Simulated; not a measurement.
# Neighbours in NaCl, shell by shell

NaCl in the cubic space group Fm3̄m, with a = 5.608 Å. This is the relaxed structure, by r²SCAN.

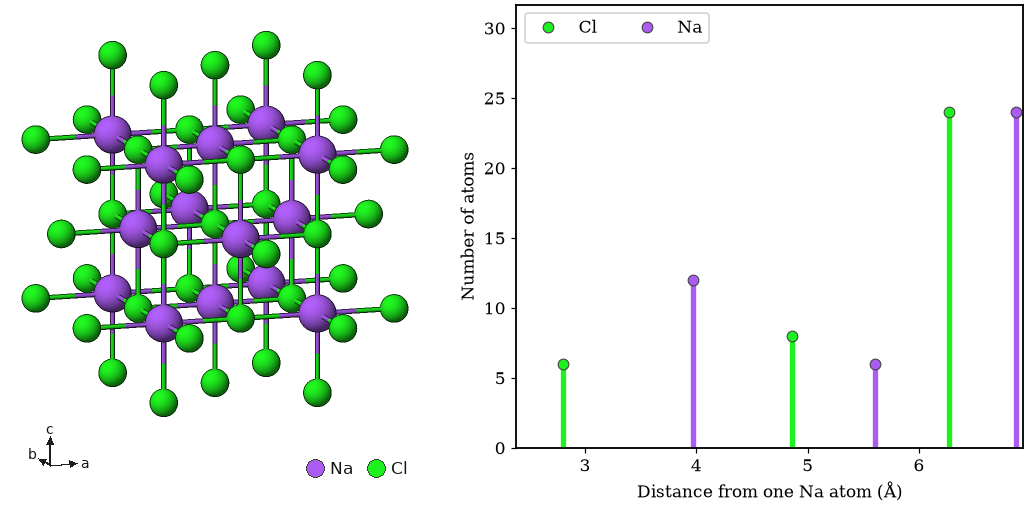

Counting outward from one Na, the atoms come in shells: 6 Cl at 2.80 Å, 12 Na at 3.97 Å, 8 Cl at 4.86 Å and 6 Na at 5.61 Å. A pair distribution function has its peaks at these distances, each broadened by the atoms' motion. The nearest other Na atoms lie 3.97 Å away, 1.41 times as far as the first shell.

```
distance (Å)  element  atoms
       2.804       Cl      6
       3.965       Na     12
       4.857       Cl      8
       5.608       Na      6
       6.270       Cl     24
       6.868       Na     24
```

The run (cell relaxation, r2SCAN, NaCl, 2 atoms, k-mesh 8×8×8, cutoff 500 eV) took 2.3 s on 4 threads of Arm Neoverse V1, shared host.
